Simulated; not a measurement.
## A point defect in ZnSe: an electron-density study

Supercell: a = 12.02 Å, b = 12.02 Å, c = 12.02 Å, α = 60.00°, β = 60.00°, γ = 60.00°.

The calculation used DFT PBE, scalar-relativistic, plane waves, PAW.

Core electrons are frozen (PAW), so the maps are meaningful between the atoms, not at the nuclei.

## 1. The defect

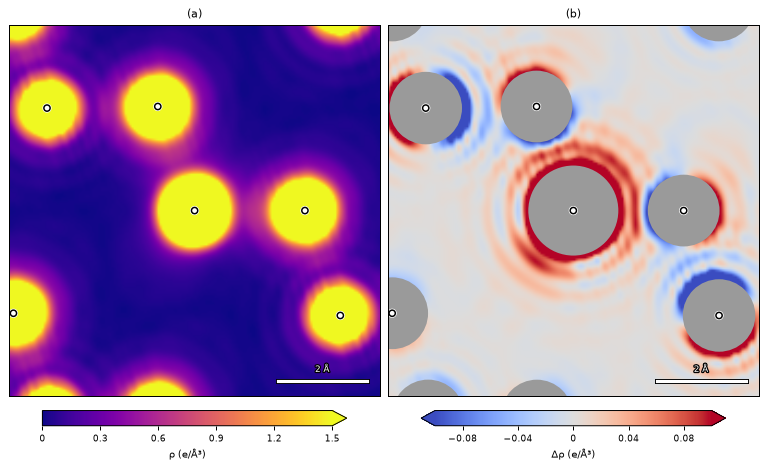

A point defect in ZnSe, in a 54-site supercell (relaxed): (a) valence pseudo-density and (b) its difference from the perfect crystal, on a plane through the defect site (centre) and two of its neighbours; periodic copies of the defect may show near the edges. Circles mark nuclei; grey discs cover the cores in (b).

Host space group F-43m; k mesh 1×1×1 (Γ alone, too coarse to place levels well against the band edges), Gaussian smearing of 0.05 eV; spin-polarised. The defect started at one place with small seeded moments; other sites and spin states weren't tried.

Which defect is it: interstitial H, Ta on a zinc site or a selenium vacancy?

Ta on a zinc site: the site holds an atom whose density differs from that of its host twins. Counted by group (filled d shells left out), the cell holds 3 valence electrons more than the perfect one.

## 2. Spin

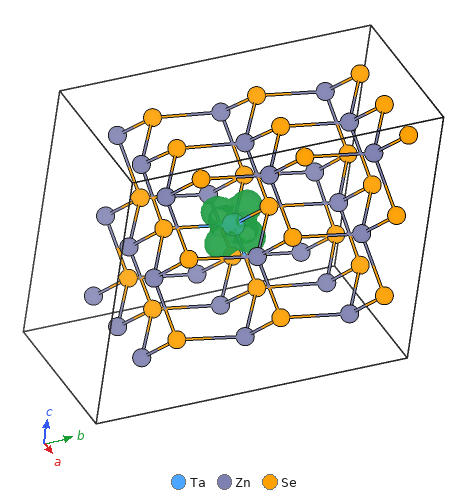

*Ta on a zinc site in ZnSe (54-site supercell, relaxed). Spin density (up less down): green surfaces at +0.1, none at −0.1 e/Å³, in the supercell (defect at the centre) seen slightly off an axis.*

How large is the moment, and where does it sit?

The supercell carries 2.5 μB, not a whole number, so levels are partly filled under the smearing.
The unpaired spin is localised: about 80 % of it stands above the even share that like atoms far from the site hold, and about 70 % lies on the five atoms within 2.5 Å of the site, out of 54. The largest shares are on the Ta atom at the site (50 %).
Shares are sums over atomic cells sized by the Bader volumes, so neighbours' cells catch the tails of the central atom's orbitals, and their own moments can be near zero or opposite.

## 3. States near the Fermi level

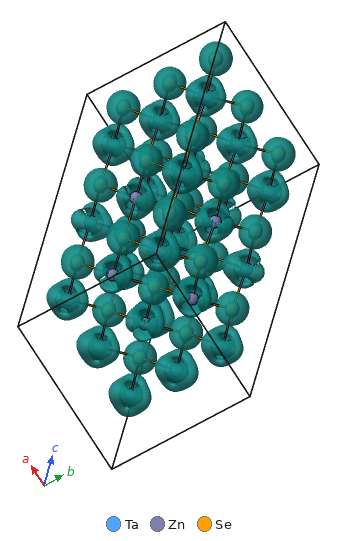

Ta on a zinc site in ZnSe (54-site supercell, relaxed). Density of the Kohn–Sham states between −0.05 and +0.05 eV from the Fermi level, scaled to one electron: teal surface at 0.002 1/Å³, in the supercell (defect at the centre) seen at an oblique angle.

Describe this state.

The summed density of these states is spread over much of the cell: about 10 % lies on the five atoms within 2.5 Å of the site, out of 54.
Shares are sums over atomic cells sized by the Bader volumes.
Projected on a minimal set of atomic orbitals, a measure other than the cells, its character is Zn 4s (65 %) and Se 4s (30 %).
The window holds 2 spin-orbitals, partly filled.
The perfect supercell's gap on this k mesh is 1.3 eV (semilocal functionals narrow gaps, and a coarse mesh can miss the band edges).

## 4. Another window

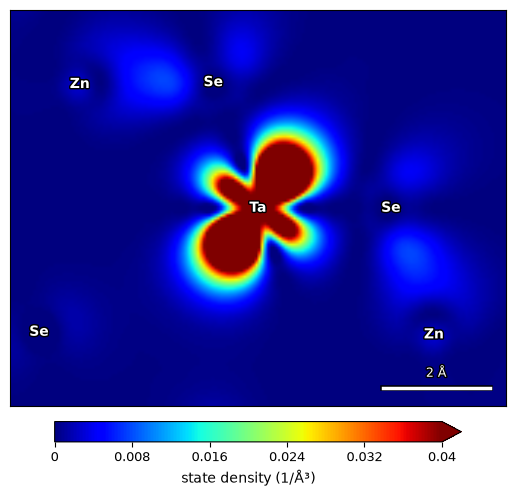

Ta on a zinc site in ZnSe (54-site supercell, relaxed). Density of the Kohn–Sham states between −0.29 and −0.23 eV from the Fermi level, scaled to one electron: a map on a plane through the defect site (centre) and two of its neighbours; periodic copies of the defect may show near the edges.

Is this a localised defect state, and where does it sit?

The summed density of these states is localised: about 90 % of it stands above the even share that like atoms far from the site hold, and about 75 % lies on the five atoms within 2.5 Å of the site, out of 54. The largest shares are on the Ta atom at the site (50 %) and four Se atoms 2.5 Å from the site (30 % together).
- Shares are sums over atomic cells sized by the Bader volumes.
- Projected on a minimal set of atomic orbitals, a measure other than the cells, its character is Ta 5d (70 %) and Se 4p (20 %).
- The window holds 2 spin-orbitals, filled, all of one spin.
- The perfect supercell's gap on this k mesh is 1.3 eV (semilocal functionals narrow gaps, and a coarse mesh can miss the band edges).

## 5. Changing the charge

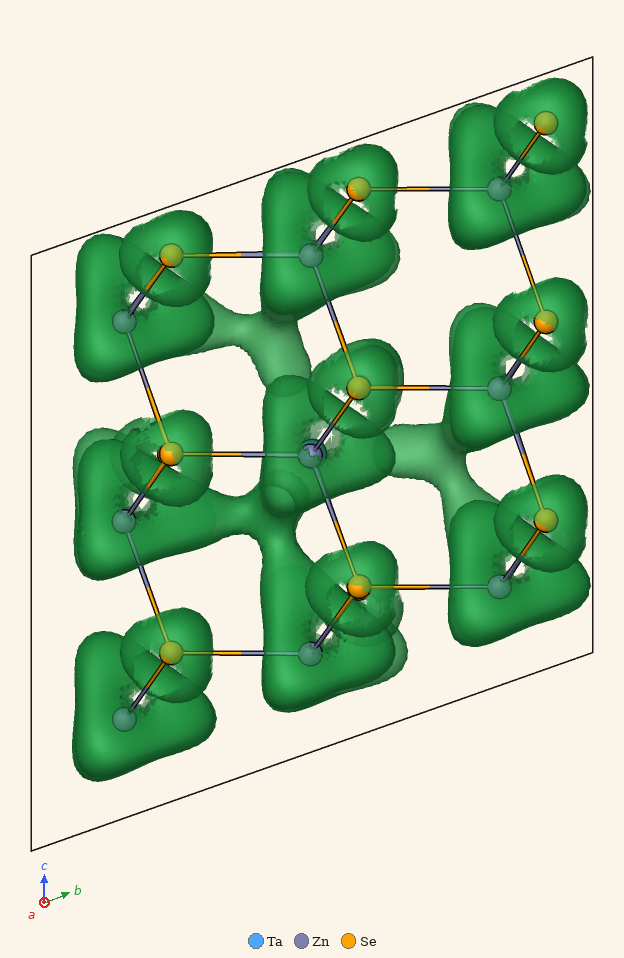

Ta on a zinc site in ZnSe (54-site supercell, charge +1 at the neutral defect's positions). Change of density from the neutral defect, for each electron removed, positive where density is lost: green surfaces at +0.0015, none at −0.0015 1/Å³, in the supercell (defect at the centre) seen along the a axis (the regions close to the nuclei are left out). Cores are masked to 1.0 Å (Ta), 0.8 Å (Zn) and 0.8 Å (Se).

Host space group F-43m; k mesh 1×1×1 (Γ alone, too coarse to place levels well against the band edges), Gaussian smearing of 0.05 eV; spin-polarised; the charge is compensated by a uniform background, with no correction for the cell's size. The defect started at one place with small seeded moments; other sites and spin states weren't tried.

Where does the charge come from or go?

The map is the change of the whole density, so it holds the host's screening as well as the carrier: under 10 % of it stands above the even share that like atoms far from the site hold, and about 10 % lies on the five atoms within 2.5 Å of the site, out of 54. Shares are sums over atomic cells sized by the Bader volumes. The moment goes from 2.5 to 2.0 μB; a value that isn't whole means levels partly filled under the smearing.

Time and hardware: 5 timed runs behind this (inputs of 54 atoms) needed 15 s to 3.8 min of wall time each (median 2.5 min), on 8 threads of Arm Neoverse N1. Launch command: `dft run input.yaml --threads 8 --pin off --max-ram 16384MiB --backend cpu --events-out ev --progress --plain --runs-dir out`. The machines were shared with other jobs. The program was a development build.
